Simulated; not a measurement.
**Run report: Ta16CuO32 (charge +1), single-point calculation (part 1 of 3)**

- system: Ta16CuO32 (defect cell, 49 atoms in the cell, total charge +1)
- method: DFT PBE, scalar-relativistic, plane waves, PAW, spin-polarised

The structure derives from a Materials Project entry.

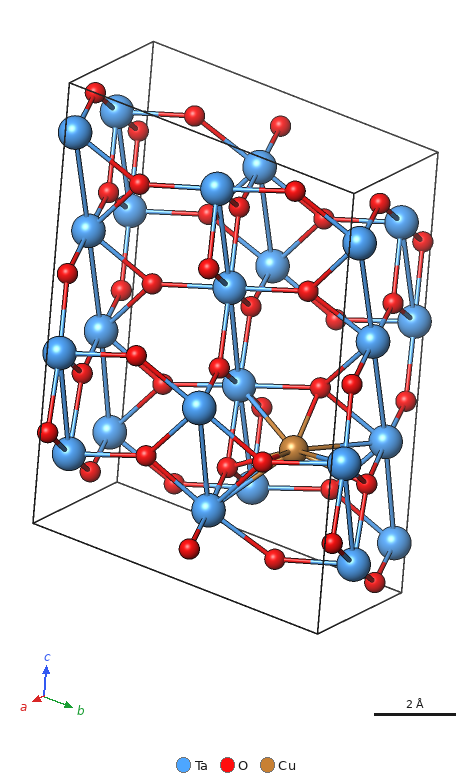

**Figure 1.** The structure (ball-and-stick view of the cell of the calculation, seen slightly off an axis). An atom can appear more than once, as a periodic image.

Input file
```yaml
crystal:
  lattice:
    - [5.007146, -5.007146, -2.876101]
    - [-5.007146, -5.007146, 2.876101]
    - [-5.007146, 5.007146, -8.628303]
  atoms:
    - { symbol: Ta, position: [0.8752768501, -0.0009476931, 0.8751720442] }
    - { symbol: Ta, position: [0.6257660888, 0.0037927964, 0.6299403169] }
    - { symbol: Ta, position: [0.3764506674, 0.5002131434, 0.8758671627] }
    - { symbol: Ta, position: [0.3685721749, 0.0043114843, 0.3781420247] }
    - { symbol: Ta, position: [0.123450071, -0.004965445, 0.1232135479] }
    - { symbol: Ta, position: [0.1261404842, 0.5033124165, 0.6285421624] }
    - { symbol: Ta, position: [0.8768469791, 0.4999419095, 0.3758270735] }
    - { symbol: Ta, position: [0.6287654459, 0.4920009771, 0.1186349072] }
    - { symbol: Ta, position: [0.3748122931, -0.0014077993, 0.8752799886] }
    - { symbol: Ta, position: [0.1225018595, 0.0013387393, 0.6275482769] }
    - { symbol: Ta, position: [0.8822376766, 0.0105720447, 0.3780896674] }
    - { symbol: Ta, position: [0.8755103463, 0.4997108411, 0.8729193105] }
    - { symbol: Ta, position: [0.6241589366, 0.50053145, 0.6253195046] }
    - { symbol: Ta, position: [0.6265073513, 0.0008293235, 0.122889195] }
    - { symbol: Ta, position: [0.3696335595, 0.4904494767, 0.3775384894] }
    - { symbol: Ta, position: [0.1237126821, 0.4956692224, 0.1236655127] }
    - { symbol: O, position: [0.6591920966, -0.0024565687, 0.9449490245] }
    - { symbol: O, position: [0.4057631426, 0.0010345509, 0.6953639499] }
    - { symbol: O, position: [0.1618870333, 0.5009694114, 0.9488227858] }
    - { symbol: O, position: [0.1620354507, 0.0052145978, 0.4512077651] }
    - { symbol: O, position: [0.9140058289, 0.0008343825, 0.1979435059] }
    - { symbol: O, position: [0.9080712432, 0.5015723992, 0.6954132185] }
    - { symbol: O, position: [0.6573052559, 0.4966395784, 0.4451034544] }
    - { symbol: O, position: [0.4067786178, 0.4832204774, 0.1924367976], spin: 0.2 }
    - { symbol: O, position: [0.090116649, -0.0016925895, 0.8045945693] }
    - { symbol: O, position: [0.8356273164, 0.0018873134, 0.5516483763] }
    - { symbol: O, position: [0.5922228656, 0.5011800739, 0.8051485752] }
    - { symbol: O, position: [0.590769142, 0.0131541219, 0.3051170881], spin: 0.2 }
    - { symbol: O, position: [0.3436682575, 0.0003197025, 0.0554803347] }
    - { symbol: O, position: [0.3372536837, 0.499283517, 0.5550957175] }
    - { symbol: O, position: [0.0868780577, 0.4958725064, 0.3016929195] }
    - { symbol: O, position: [0.842616677, 0.496333658, 0.0514969799] }
    - { symbol: O, position: [0.9481977043, 0.7849309778, 0.9463771126] }
    - { symbol: O, position: [0.6948173653, 0.7876323061, 0.6961308752] }
    - { symbol: O, position: [0.4464503255, 0.2833909506, 0.9439838445] }
    - { symbol: O, position: [0.4382472368, 0.7860337703, 0.4524160503], spin: 0.2 }
    - { symbol: O, position: [0.1986445054, 0.7848065003, 0.1993477261] }
    - { symbol: O, position: [0.1932332378, 0.2886118676, 0.6981553067] }
    - { symbol: O, position: [0.9499860201, 0.2907177426, 0.448817679] }
    - { symbol: O, position: [0.7038516765, 0.2844962962, 0.1970851997] }
    - { symbol: O, position: [0.3030247889, 0.713632074, 0.8051428837] }
    - { symbol: O, position: [0.0502546183, 0.7139850538, 0.5525943675] }
    - { symbol: O, position: [0.8160067925, 0.7144388687, 0.3012039171], spin: 0.2 }
    - { symbol: O, position: [0.8071468228, 0.2144739972, 0.805423621] }
    - { symbol: O, position: [0.5503952241, 0.2153289618, 0.555566162] }
    - { symbol: O, position: [0.5579409751, 0.7123468354, 0.055952425] }
    - { symbol: O, position: [0.2977190114, 0.2103573383, 0.3027072658] }
    - { symbol: O, position: [0.0545890621, 0.2104123169, 0.0539697068] }
    - { symbol: Cu, position: [0.5632165797, 0.7475967191, 0.3133671318], spin: 0.2 }
magnetization:
  spin_polarized: true
total_charge: 1
basis:
  ecutwfc: 420
  fft_grid_basis: typed
kpoints:
  mp_grid: { grid: [2, 2, 2] }
hamiltonian:
  xc: pbe
  pseudopotentials: { kind: paw }
scf:
  occupations: { method: gaussian, width: 0.05 }
output:
  forces: true
  stress: false
  eigenvalues: true
  bader: true
  write_density: true
  volumetric_format: npy
  populations: true
```

Hardware: 4 threads of Intel Xeon (Granite Rapids), 32 GiB of memory available, shared host.

Launched with:
```bash
dft run input.yaml --threads 4 --pin off --max-ram 10240MiB --backend cpu --events-out ev --progress --plain --runs-dir out
```

Output
```
Engine: dft, x86_64-unknown-linux-gnu
Pseudopotentials: kind: paw
Pseudopotential: Ta, paw, valence charge 13, recommended cutoff 420 eV (normal), Ta.paw
Pseudopotential: O, paw, valence charge 6, recommended cutoff 420 eV (normal), O.paw
Pseudopotential: Cu, paw, valence charge 19, recommended cutoff 420 eV (normal), Cu.paw
Functional definition: PBE
  parameter kappa = 0.804
  parameter beta = 0.06672455060314922
  exchange = pbe_x(kappa = kappa, mu = beta*pi^2/3)
  correlation = pbe_c(beta = beta)
Crystal: 49 atoms, lattice volume = 576.866 Å³
Basis set: ecut = 420 eV, 11269 PW (Γ), exchange–correlation on 108×108×150 points (8 copies of the dense FFT grid, shifted against one another)
Bands: 259, of which v1, the nominal top of the filled ones, is band 209 counted from 1 (208 counted from 0)
Symmetry: 1 space group operations
Space group: P1 (ITA 1), of the structure as read, at distance tolerance 8.3e-5 Å
Magnetic group: BNS 1.1 (UNI 1), of the structure as read, at distance tolerance 8.3e-5 Å
k-points: 8
Non-local potential: Ta, projectors of the file, l = 0: 3, l = 1: 2, l = 2: 2, l = 3: 1
Non-local potential: O, projectors of the file, l = 0: 2, l = 1: 2, l = 2: 1
Non-local potential: Cu, projectors of the file, l = 0: 3, l = 1: 2, l = 2: 3, l = 3: 1
PAW form: soft (Blöchl's): semilocal exchange-correlation on the pseudo side does not see the compensation charge
PAW one-centre angular grid: Ta, 590 points (default); XC on 64 Gauss nodes
PAW one-centre angular grid: O, 110 points (default); XC on 64 Gauss nodes
PAW one-centre angular grid: Cu, 590 points (default); XC on 64 Gauss nodes
Initial density: superposition of atomic densities (chi_scale 0.1, normalization cell, long waves kept (reshape's long-wave potential 0.27 eV rms))
Starting moments: Σ|m| = 1 μB on 5 of 49 sites
Initial wavefunctions: pseudopotential atomic-orbital guess
Functional: x = pbe(κ = 0.804, μ = 0.2195149727645171), c = pbe(β = 0.06672455060314922)
SCF iter   1: F=—  HF=-183751.867136 eV  |F-HF|=—  |Δ(HF+E_count)|=         —  Δρ=3.41e-2 (↑3.41e-2 ↓3.26e-2)  dr2=3.41e1  dr2_m=1.20e-1  M=0.026 μB ∫|m|=0.134 μB  β_m=0.30  ethr=3.10e-3  ⟨swp⟩=5.9  Hψ=14137  notcnv=0  defer=317
Mixer restart at iter 1: flushing history
preconditioner: auto → Kerker (q_TF=auto, 2.586 Å⁻¹)  [metal: Δε(μ)=0.041 eV  Ē_g=11.016 eV  σ=0.050 eV  W_gap=0.42  n_scr=168 (ndim 8)  ℏωp=26.0 eV  f_vac=0.000  D(μ)=6.96/eV (n_scr^D=32)]
spin=Collinear: Kerker preconditioning applied to the charge; magnetization (m = ρ↑ − ρ↓) channel mixes plain (no charge-response kernel on spin).
SCF iter   2: F=—  HF=-183750.501847 eV  |F-HF|=—  |Δ(HF+E_count)|=    1.37e0  Δρ=2.22e-2 (↑2.21e-2 ↓2.22e-2)  dr2=1.52e1  dr2_m=6.34e-2  M=0.026 μB ∫|m|=0.108 μB  β_m=0.50  ethr=3.10e-3  ⟨swp⟩=2.0  Hψ=8231  notcnv=0  defer=632
SCF iter   3: F=—  HF=-183754.092853 eV  |F-HF|=—  |Δ(HF+E_count)|=    3.59e0  Δρ=1.35e-2 (↑1.31e-2 ↓1.35e-2)  dr2=6.07e0  dr2_m=6.84e-3  M=0.016 μB ∫|m|=0.050 μB  β_m=0.50  ethr=3.10e-3  ⟨swp⟩=2.0  Hψ=7623  notcnv=0  defer=665
SCF iter   4: F=—  HF=-183754.231950 eV  |F-HF|=—  |Δ(HF+E_count)|=   1.39e-1  Δρ=9.37e-3 (↑9.30e-3 ↓9.37e-3)  dr2=1.98e0  dr2_m=9.19e-5  M=0.003 μB ∫|m|=0.016 μB  β_m=0.52  ethr=1.45e-3  ⟨swp⟩=2.2  Hψ=8255  notcnv=0  defer=666
SCF iter   5: F=—  HF=-183753.830538 eV  |F-HF|=—  |Δ(HF+E_count)|=   4.01e-1  Δρ=3.48e-3 (↑3.48e-3 ↓3.42e-3)  dr2=6.65e-1  dr2_m=3.79e-4  M=0.001 μB ∫|m|=0.009 μB  β_m=0.66  ethr=4.74e-4  ⟨swp⟩=2.2  Hψ=8256  notcnv=0  defer=662
SCF iter   6: F=—  HF=-183753.924089 eV  |F-HF|=—  |Δ(HF+E_count)|=   9.36e-2  Δρ=1.62e-3 (↑1.62e-3 ↓1.62e-3)  dr2=1.68e-1  dr2_m=7.97e-5  M=0.001 μB ∫|m|=0.006 μB  β_m=0.76  ethr=1.59e-4  ⟨swp⟩=2.0  Hψ=5040  notcnv=0  defer=662
SCF iter   7: F=—  HF=-183753.952900 eV  |F-HF|=—  |Δ(HF+E_count)|=   2.88e-2  Δρ=8.67e-4 (↑8.55e-4 ↓8.67e-4)  dr2=4.05e-2  dr2_m=4.63e-6  M=0.000 μB ∫|m|=0.003 μB  β_m=0.80  ethr=4.01e-5  ⟨swp⟩=2.0  Hψ=5697  notcnv=0  defer=662
SCF iter   8: F=—  HF=-183753.955661 eV  |F-HF|=—  |Δ(HF+E_count)|=   2.76e-3  Δρ=3.80e-4 (↑3.80e-4 ↓3.78e-4)  dr2=5.55e-3  dr2_m=2.56e-7  M=0.000 μB ∫|m|=0.001 μB  β_m=0.85  ethr=9.69e-6  ⟨swp⟩=2.0  Hψ=5862  notcnv=0  defer=662
SCF iter   9: F=—  HF=-183753.956397 eV  |F-HF|=—  |Δ(HF+E_count)|=   7.36e-4  Δρ=2.29e-4 (↑2.28e-4 ↓2.29e-4)  dr2=1.50e-3  dr2_m=4.85e-8  M=0.000 μB ∫|m|=0.000 μB  β_m=0.88  ethr=1.33e-6  ⟨swp⟩=2.0  Hψ=6174  notcnv=0  defer=662
SCF iter  10: F=—  HF=-183753.956577 eV  |F-HF|=—  |Δ(HF+E_count)|=   1.80e-4  Δρ=9.44e-5 (↑9.36e-5 ↓9.44e-5)  dr2=4.19e-4  dr2_m=1.69e-8  M=-0.000 μB ∫|m|=0.000 μB  β_m=0.92  ethr=3.60e-7  ⟨swp⟩=2.0  Hψ=5920  notcnv=0  defer=662
SCF iter  11: F=—  HF=-183753.956606 eV  |F-HF|=—  |Δ(HF+E_count)|=   2.93e-5  Δρ=1.04e-4 (↑1.04e-4 ↓1.04e-4)  dr2=3.11e-4  dr2_m=8.99e-10  M=-0.000 μB ∫|m|=0.000 μB  β_m=0.90  ethr=1.00e-7  ⟨swp⟩=2.0  Hψ=7786  notcnv=0  defer=662
SCF iter  12: F=—  HF=-183753.956603 eV  |F-HF|=—  |Δ(HF+E_count)|=   3.69e-6  Δρ=6.24e-5 (↑6.24e-5 ↓6.23e-5)  dr2=9.46e-5  dr2_m=3.46e-9  M=-0.000 μB ∫|m|=0.000 μB  β_m=0.86  ethr=7.44e-8  ⟨swp⟩=2.0  Hψ=5718  notcnv=0  defer=662
SCF iter  13: F=—  HF=-183753.957485 eV  |F-HF|=—  |Δ(HF+E_count)|=   8.82e-4  Δρ=1.13e-4 (↑1.13e-4 ↓1.13e-4)  dr2=2.06e-4  dr2_m=6.00e-10  M=-0.000 μB ∫|m|=0.000 μB  β_m=0.86  ethr=2.26e-8  ⟨swp⟩=3.0  Hψ=7510  notcnv=0  defer=662
SCF iter  14: F=—  HF=-183753.957451 eV  |F-HF|=—  |Δ(HF+E_count)|=   3.41e-5  Δρ=1.16e-5 (↑1.15e-5 ↓1.16e-5)  dr2=4.45e-6  dr2_m=4.68e-11  M=-0.000 μB ∫|m|=0.000 μB  β_m=0.93  ethr=2.26e-8  ⟨swp⟩=2.0  Hψ=7472  notcnv=0  defer=662
SCF iter  15: F=—  HF=-183753.957453 eV  |F-HF|=—  |Δ(HF+E_count)|=   2.06e-6  Δρ=1.46e-5 (↑1.46e-5 ↓1.46e-5)  dr2=4.93e-6  dr2_m=1.65e-11  M=-0.000 μB ∫|m|=0.000 μB  β_m=0.93  ethr=1.06e-9  ⟨swp⟩=2.0  Hψ=7492  notcnv=0  defer=662
SCF iter  16: F=—  HF=-183753.957453 eV  |F-HF|=—  |Δ(HF+E_count)|=   5.55e-7  Δρ=4.54e-6 (↑4.52e-6 ↓4.54e-6)  dr2=6.05e-7  dr2_m=9.91e-12  M=-0.000 μB ∫|m|=0.000 μB  β_m=0.92  ethr=1.06e-9  ⟨swp⟩=2.0  Hψ=7430  notcnv=0  defer=662
SCF iter  17: F=—  HF=-183753.957453 eV  |F-HF|=—  |Δ(HF+E_count)|=   2.89e-8  Δρ=3.07e-6 (↑3.05e-6 ↓3.07e-6)  dr2=2.04e-7  dr2_m=2.70e-12  M=-0.000 μB ∫|m|=0.000 μB  β_m=0.96  ethr=1.45e-10  ⟨swp⟩=3.0  Hψ=7587  notcnv=0  defer=662
SCF iter  18: F=-183753.957452 eV  HF=-183753.957453 eV  |F-HF|=7.22e-8  |Δ(HF+E_count)|=   6.87e-9  Δρ=2.02e-6 (↑2.02e-6 ↓2.02e-6)  dr2=9.70e-8  dr2_m=4.50e-14  M=-0.000 μB ∫|m|=0.000 μB  ethr=2.39e-11  ⟨swp⟩=12.9  Hψ=17315  notcnv=0
SCF 1 converged in 18 iterations: F = -183753.957452 eV  dr2 = 9.70e-8
  greatest PAW one-centre occupation: 1.000 electrons in one spin orbital (limit 2), on the Cu atom at site 48 (counted from 0), in its partial waves of l = 0
```

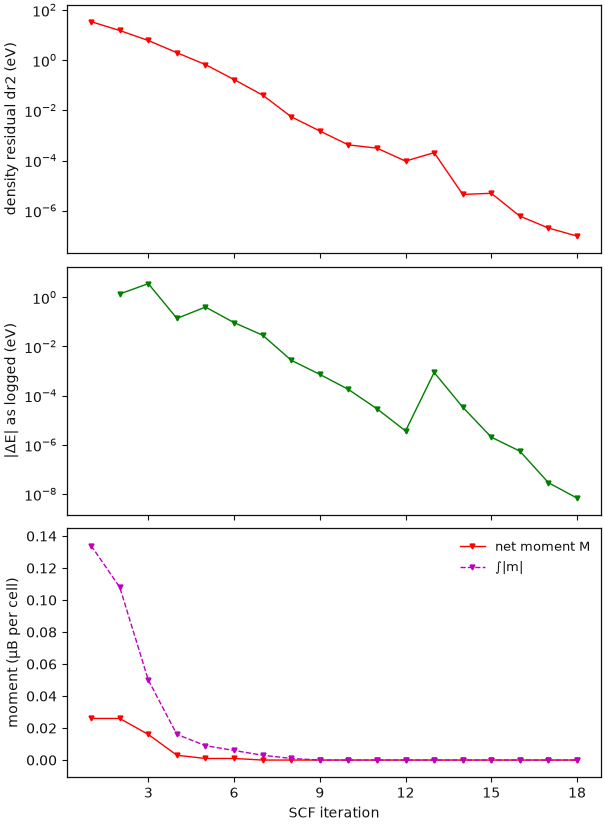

**Figure 2.** Convergence of the self-consistent field: density residual dr2, size of the energy change and magnetic moment against the SCF iteration. The residual comes down, with one marked jump up, by a factor of about 2, at step 13. The net moment stays at 0.0 μB per cell, and ∫|m| falls to zero.

```
WARN: the starting moments were not kept: the SCF closed with an absolute magnetisation of 2.1e-6 μB, where they sum to 1 μB in size (5 sites). That is at most 0.1 of that sum. Measured as dr2_m measures the in/out step, that magnetisation stands 9.8e-14 eV from none, at or under the dr2_threshold of 1.0e-7 eV: it is no larger than a step whose dr2_m would equal this threshold. The system may hold no moment; this SCF shows only that its start led to no more than that. To try another start: raise the starting moments (crystal.atoms[].spin, magnetization.per_species, magnetization.initial_magnetization, or on a non-collinear deck that types none of these the spinor_matrix: blocks that start its atoms; where the total moment is fixed, keep their sum and leave initial_magnetization as it is; typed ones take the place of any that the run laid by itself, positive ones on a crystal's lanthanoids without a Hubbard term where scf.initial_density.shell_occupations: [] is typed) or, if the notice of its spin-set hold's release reads "site moments contracting" or "site moments show no strong build", lengthen the hold (scf.mixing.spin_hold: { on: { confirm: 4 } }). Each may lead to a state that holds a moment. A second SCF, from the converged charge density, with the starting moments and any scf.initial_density.shell_occupations laid on it anew, would have followed, and was not run: the deck does not ask for one (magnetization.retry_lost_moments is false, the default). To let it run, set magnetization.retry_lost_moments: true and run the deck again, where that key's refused combinations let it; where memory then withholds it, that run's warning says so.
SCF converged after 18 iterations
Magnetization: -0.0000 μB (209.0000 up, 209.0000 down)
Absolute magnetization: 0.0000 μB (∫|ρ↑−ρ↓|, with the PAW one-centre terms)
Spin contamination: 0.0000 ħ² per cell (⟨S²⟩ above its minimum at these occupations)
```

Time and hardware: the run behind this (49 atoms in its input) needed 2.7 min on 4 threads of Intel Xeon 6975P-C (Granite Rapids). The machine was shared, so the time is rough. The program was a development build.
